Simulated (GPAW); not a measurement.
# Cost against accuracy in the optics of GaN, part 2 of 2

Aim: to see which settings the spectrum of GaN depends on, and what each costs.

GPAW 26.7.0; DFT, LDA, plane-wave PAW (GPAW data sets), scalar-relativistic, RPA, optical limit.

So far. Step 7 (Scissors of 1.2 eV): ε∞ goes from 5.89 to 5.10 and the main peak goes from 7.10 to 8.30 eV, at about the same cost with the bands' step included (this step alone took 4.8 s, against 4.8 s).

## Step 8: Scissors of 1.6 eV (continued)

The Im ε has structure finer than the step of the table below, so its rows give means over 1 eV, whole bins alone (the curve runs from 0 to 14.0 eV). Peaks (eV: height): base run 3.6: 2.68, 5.5: 4.91, 6.1: 7.47, 7.1: 8.04, 9.0: 5.67, 11.7: 5.31; scissors of 1.6 eV 5.2: 2.66, 7.7: 7.46, 8.7: 8.05, 10.7: 5.71, 13.3: 5.32.

The runs together. Table of Im ε by photon energy; means over each step:

```csv
photon energy (eV),base run,scissors of 1.6 eV
1,0.105,0.0221
2,0.889,0.0586
3,1.61,0.364
4,2.25,1.23
5,3.52,1.97
6,6.03,2.51
7,7.52,4.21
8,5.16,7.23
9,5.01,7.12
10,4.74,4.17
11,4.47,5.53
12,4.78,4.18
13,2.97,4.95
```

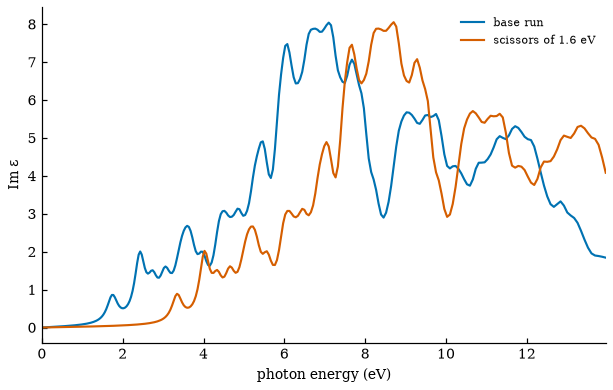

Im ε against photon energy.

ε∞ goes from 5.89 to 4.91 and the main peak goes from 7.10 to 8.70 eV, at about the same cost with the bands' step included (this step alone took 4.8 s, against 4.8 s).

## Step 9: Scissors of 2 eV

Contents of df.py:

```python
from gpaw.response.df import DielectricFunction

df = DielectricFunction('full.gpw', frequencies={'type': 'nonlinear', 'domega0': 0.03, 'omega2': 8},
                        ecut=50,
                        eta=0.15,
                        nbands=24,
                        eshift=2.0,
                        txt='df.txt')
for direction in ['x']:
    df.get_dielectric_function(xc='RPA', direction=direction, filename=f'df_{direction}.csv')
```

Launch:

```
$ OMP_NUM_THREADS=1 python df.py
```

Numbers of over 12 decimals in the logs are rounded to 6 here.

The program printed:

```text
Using integrator: PointIntegrator
NonLinearFrequencyDescriptor(from 0.000 to 65.392 eV, 498 points)
Nonperiodic BCs:  [False False False]
Using integrator: PointIntegrator
NonLinearFrequencyDescriptor(from 0.000 to 65.392 eV, 498 points)
Nonperiodic BCs:  [False False False]

Calculating chi0 body with:
    Ground state adapter containing:
    Number of spins: 1
    Number of kpoints: 2197
    Number of irreducible kpoints: 84
    Number of completely occupied states: 4
    Number of partially occupied states: 4

    Linear response parametrization:
    q_c: [0.0, 0.0, 0.0]
[...]
Calculating chi0 optical extensions with:
    Ground state adapter containing:
    Number of spins: 1
    Number of kpoints: 2197
    Number of irreducible kpoints: 84
    Number of completely occupied states: 4
    Number of partially occupied states: 4

    Linear response parametrization:
    Number of frequency points: 498
    Planewave cutoff: 50.0
    Number of bands: 24
    Number of planewaves: 15
    Broadening (eta): 0.15
Integrating chi0 head and wings.

Symmetries of q_c:
    Direct symmetries (Uq -> q): 24
    Indirect symmetries (TUq -> q): 24
In total 48 allowed symmetries.

84 groups of equivalent kpoints. 96.176604% reduction.

Integral kind: spectral function wings
```

Wall time 4.7 s (1 thread of Arm Neoverse V1, shared host); peak memory 0.2 GiB.

This step gave:

- electronic dielectric constant ε∞, mean over x, y and z (by symmetry where fewer were run): 4.728
- main peak of Im epsilon, first axis: 9.093 eV

The Im ε has structure finer than the step of the table below, so its rows give means over 1 eV, whole bins alone (the curve runs from 0 to 14.0 eV). Peaks (eV: height): base run 3.6: 2.68, 5.5: 4.91, 6.1: 7.47, 7.1: 8.04, 9.0: 5.67, 11.7: 5.31; scissors of 2 eV 5.6: 2.68, 8.0: 7.42, 9.1: 8.03, 11.0: 5.69, 13.7: 5.34.

The runs together. Im ε against photon energy; means over each step:

```csv
photon energy (eV),base run,scissors of 2 eV
1,0.105,0.0179
2,0.889,0.0439
3,1.61,0.131
4,2.25,0.905
5,3.52,1.62
6,6.03,2.25
7,7.52,3.52
8,5.16,6.04
9,5.01,7.53
10,4.74,5.17
11,4.47,5.02
12,4.78,4.76
13,2.97,4.49
```

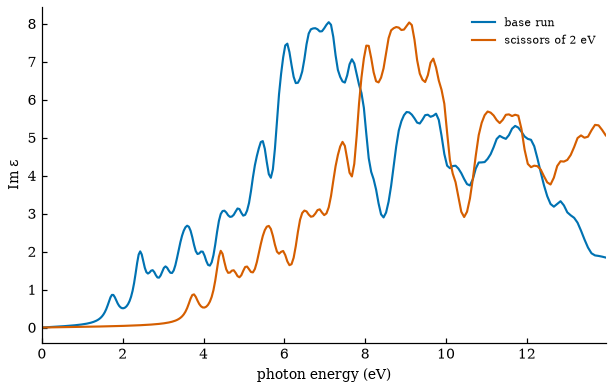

Im ε, plotted against photon energy.

ε∞ goes from 5.89 to 4.73 and the main peak goes from 7.10 to 9.09 eV, at about the same cost with the bands' step included (this step alone took 4.7 s, against 4.8 s).

## Step 10: Cost and result

Times include the step that made the bands; memory is that of the last step alone.

Times are for 1 thread of Arm Neoverse V1, shared host. The runs compared:

```csv
no.,run,"electronic dielectric constant ε∞, mean over x, y and z (by symmetry where fewer were run)","main peak of Im epsilon, first axis (eV)",time,memory (GiB)
1,"dielectric function, RPA",5.895,7.097,34 s,0.2
2,scissors of 0.4 eV,5.589,7.494,34 s,0.2
3,scissors of 0.8 eV,5.330,7.899,34 s,0.2
4,scissors of 1.2 eV,5.104,8.304,34 s,0.2
5,scissors of 1.6 eV,4.906,8.695,34 s,0.2
6,scissors of 2 eV,4.728,9.093,34 s,0.2
```

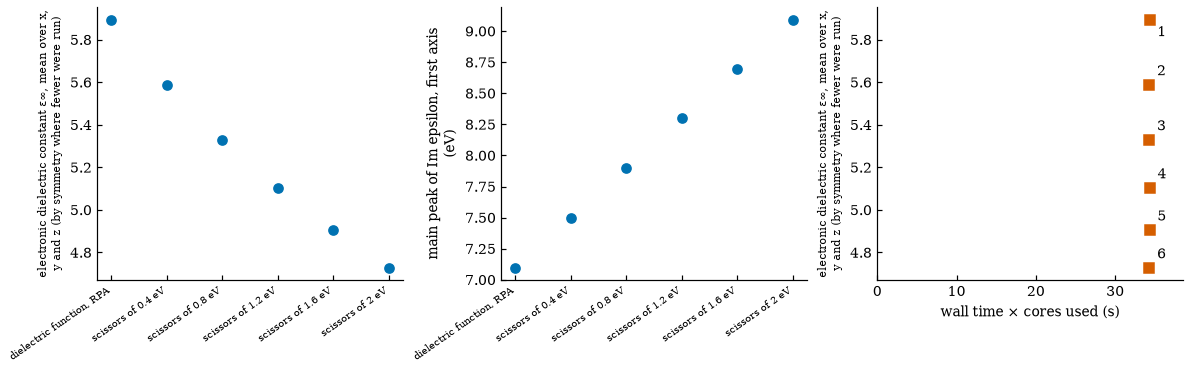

The series as plots; the last panel sets the first result against cost, with the runs numbered as in the table.

## Step 11: Summary of results

```yaml
electronic_dielectric_constant_eps_infinity_mean_over_x_y_and_z_by_symmetry_where_fewer_were_run_rpa: 5.89
main_peak_of_im_epsilon_first_axis: 7.10 eV
```

What this shows: ε∞ moves most in “scissors of 2 eV” (-20 %), “scissors of 1.6 eV” (-17 %) and “scissors of 1.2 eV” (-13 %). On the mesh the gap is 1.74 eV and the least direct gap 1.74 eV. Across the runs of step 10 the electronic dielectric constant ε∞, mean over x, y and z (by symmetry where fewer were run) runs from 4.73 (scissors of 2 eV) to 5.89 (dielectric function, RPA). Excitons and phonon-assisted transitions are missing; LDA gaps are as a rule too small, which pulls the onset down and ε∞ up. The sum runs over mesh points, so small or evenly spaced maxima can still be ripples of the mesh.

[Machine, clock and banner lines and Python warnings are left out of the logs.]

[Logs are printed without paths, hosts, clocks, repeated set-up lines and the standing remarks that a program may print on its own settings, such as how far it seeks lower states.]

[Hosts, paths, dates, database ids (printed as entryN), source tags and the programs' standing remarks are cut or masked in the printed files.]
